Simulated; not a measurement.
# V_Zn in ZnSe (F-43m): charge-transition levels and formation energies, part 2 of 2

Wanted: the transition levels of a vacancy in ZnSe (F-43m), from a cell of 54 host atoms with 1 Zn taken out.

Place-levels on r2SCAN runs: charge-transition levels and formation energies with image-charge correction and potential alignment at the atomic sites; PAW set soft_1.

So far. Step 3 (Placing the levels, r2SCAN): Under r2SCAN the gap is 1.86 eV, (+1/0) -0.04 (outside the gap) (with band filling), (0/−1) 0.15, (−1/−2) 0.54 eV.

### Step 3. Placing the levels, r2SCAN (continued)

Limit set by the element alone; other compounds of these elements are not counted. Chemical potentials from the elements' reference states: Zn 0.00 eV, Se -1.70 eV. Formation energy by charge state (Zn-rich; gap 1.86 eV):

```csv
charge,at valence top (eV),at conduction bottom (eV),correction included (eV)
+1,3.78,5.65,-0.35
0,3.75,3.75,0.00
−1,3.90,2.03,0.42
−2,4.44,0.71,1.08
```

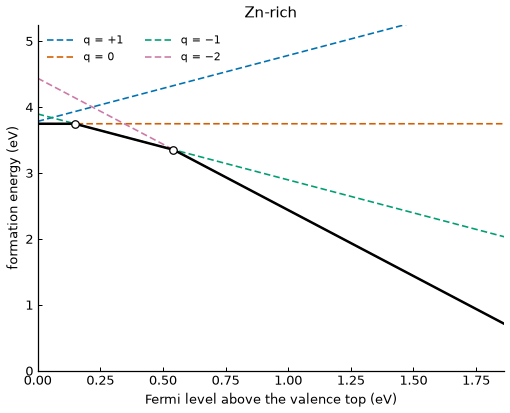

Formation energy against Fermi level; the thick line follows the lowest charge state and circles mark the transition levels.

The charge transition levels (eV, zero at the valence-band top of the host):

```csv
,conduction bottom,valence top
V_Zn,1.86,0.00
```

```csv
,level,energy (eV)
V_Zn,(+1/0),-0.04
V_Zn,(0/−1),0.15
V_Zn,(−1/−2),0.54
```

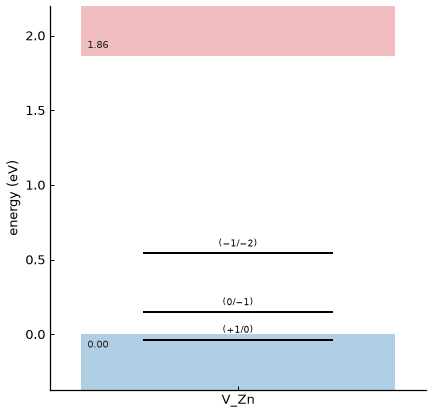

Charge transition levels. Shaded: valence and conduction bands.

### Step 4. place-levels, PBEsol

PBEsol on the same structure is run to see how far the result rests on the functional, though not on the errors that semilocal functionals share.

The input, qm2.pbesol/input.yaml:

```yaml
crystal:
  checkpoint: "../qm2.relax.run"
  host: checkpoint
total_charge: -2
basis:
  ecutwfc: 420
  xc_grid: 2
hamiltonian:
  xc: pbesol
  pseudopotentials: { kind: paw, paw: { folder: soft_1 }, xc_functional: pbe }
kpoints:
  mp_grid: { grid: [2, 2, 2], shift: [0.5, 0.5, 0.5] }
scf:
  occupations: { method: fermi_dirac, width: 0.01 }
  max_iter: 100
output:
  forces: true
  eigenvalues: true
  charged_corrections:
    epsilon: 7.48
    static_epsilon: 10.54
    defect_position: [0.333333, 0.666667, 0.666667]
checkpoint:
  write: "../qm2.pbesol.run"
  compress: false
  write_wavefunctions: false
  write_every: 100000
```

Wall time 4 s (1 × NVIDIA H100 80GB HBM3 with 6 threads of AMD EPYC 7R13 (Zen 3), shared host); peak memory 1.4 GiB.

The input, levels.pbesol.yaml:

```yaml
host:
  run: host.pbesol.run
states: [qm2.pbesol.run, qm1_M1.pbesol.run, q0.pbesol.run, q0_M2.pbesol.run, qp1_M1.pbesol.run, qp1_M3.pbesol.run]
geometry_from:
  qm2.pbesol.run: qm2.relax.run
  qm1_M1.pbesol.run: qm1_M1.relax_smeared.run
  q0.pbesol.run: q0.relax_smeared.run
  q0_M2.pbesol.run: q0_M2.relax.run
  qp1_M1.pbesol.run: qp1_M1.relax.run
  qp1_M3.pbesol.run: qp1_M3.relax.run
  host.pbesol.run: host.relax.run
chemical_potentials:
  Zn:
    energy: -3280.905506
    dataset: "<sha256 of the dataset>"
```

Launch:

```sh
$ dft place-levels levels.pbesol.yaml -- --threads 6 --pin off --max-ram 37683MiB
```

Numbers of over 12 decimals in the logs are rounded to 6 here.

Output:

```text
[...]
(0/-1) 0.146 eV above the valence edge, 1.021 eV under the conduction edge
(-1/-2) 0.479 eV above the valence edge, 0.687 eV under the conduction edge
formation energy of charge +1: +3.334 eV with the Fermi level at the valence edge
formation energy of charge 0: +3.309 eV with the Fermi level at the valence edge
formation energy of charge -1: +3.455 eV with the Fermi level at the valence edge
formation energy of charge -2: +3.934 eV with the Fermi level at the valence edge
  edges by pbesol, gap 1.167 eV; the host is sampled to repeats of 24.03 Å
[... the lines on each state left out ...]
```

Elapsed: 0.35 s, on 6 threads.

Under PBEsol the gap is 1.17 eV, (+1/0) -0.03 (outside the gap) (with band filling), (0/−1) 0.15, (−1/−2) 0.48 eV; the stage before (r2SCAN) gave a gap of 1.86 eV and levels within 0.06 eV of these.

### Step 5. Side by side

Levels between neighbouring charges, in eV above each run's own valence top:

```csv
,gap (eV),(+1/0),(0/−1),(−1/−2),GPU time a state at this stage (restarts are quicker than cold starts)
"r2SCAN, 2×2×2 shifted mesh",1.86,-0.04,0.15,0.54,28 s
"PBEsol on r2SCAN structures, 2×2×2 shifted mesh",1.17,-0.03,0.15,0.48,6.9 s
```

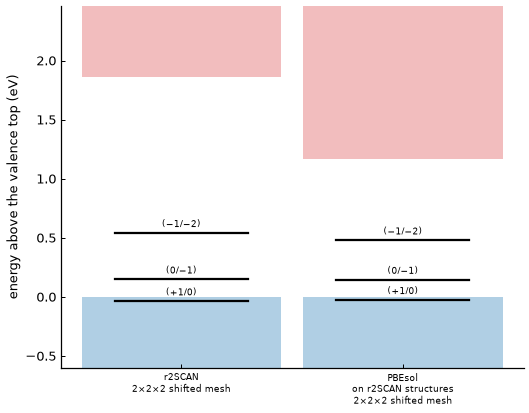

Levels between stable charges at each rung, each against its own band edges (shaded).

### Step 6. Results

| Item | Value |
| --- | --- |
| gap of the host | 1.86 eV (r2SCAN) |
| level (plus 1/0) | 0.04 eV below the valence top (-0.18 eV above the valence top without the band-filling term) |
| level (0/minus 1) | 0.15 eV above the valence top |
| level (minus 1/minus 2) | 0.54 eV above the valence top |
| lowest of the charges placed, just above the valence top (0.02 eV) | 0 |
| lowest of the charges placed, just below the conduction bottom (0.02 eV) | −2 |
| lowest formation energy at mid-gap of the charges run, Se-rich | 0.88 eV |
| lowest formation energy at mid-gap of the charges run, Zn-rich | 2.58 eV |

What this shows: Of the charges placed (−2, −1, 0 and +1), the lowest changes at 0.15 eV (0/−1) and 0.54 eV (−1/−2) above the valence top, in a gap of 1.86 eV. (0/−1) and (−1/−2) lie nearer to a band edge than the share of the finite-size correction in them (0.42 and 0.66 eV), and that correction holds for a localised charge alone. (0/−1) lies 0.15 eV from a band edge, less than the doubt on such levels. Charges below −2 were not placed, so these runs say nothing of levels that involve them. States placed: +1 at 1 μB and 3 μB; 0 at 0 μB and 2 μB; −1 at 1 μB; −2 at 0 μB. Other spin states or structures, where not listed, weren't placed. The program finds carriers beyond a band edge of the host and adds a band-filling term at charge +1 (-0.14 eV); steps to such a charge show no bound level, and a defect level inside a band would be read the same way. The program doubts the alignment of potentials for at least one state, a sign that the cell is small. Limits: r2SCAN makes the gap too small and tends to spread out bound carriers; force components of up to 0.25 eV/Å remain in a run at the final settings.

[Logs are printed without paths, hosts, clocks, repeated set-up lines and the standing remarks that a program may print on its own settings, such as how far it seeks lower states.]

[Hosts, paths, dates, database ids (printed as entryN), source tags and the programs' standing remarks are cut or masked in the printed files.]

[Where a table of states has a column of steps, it counts the stored structures, which are thinned; the runs took as many ionic steps or more.]

[A defect's name tells the site on which it was built; relaxed atoms can leave that site.]

[For some hosts the program warned that the k-mesh of the response run may be too coarse for force constants and the static dielectric constant; such warnings are not shown here.]
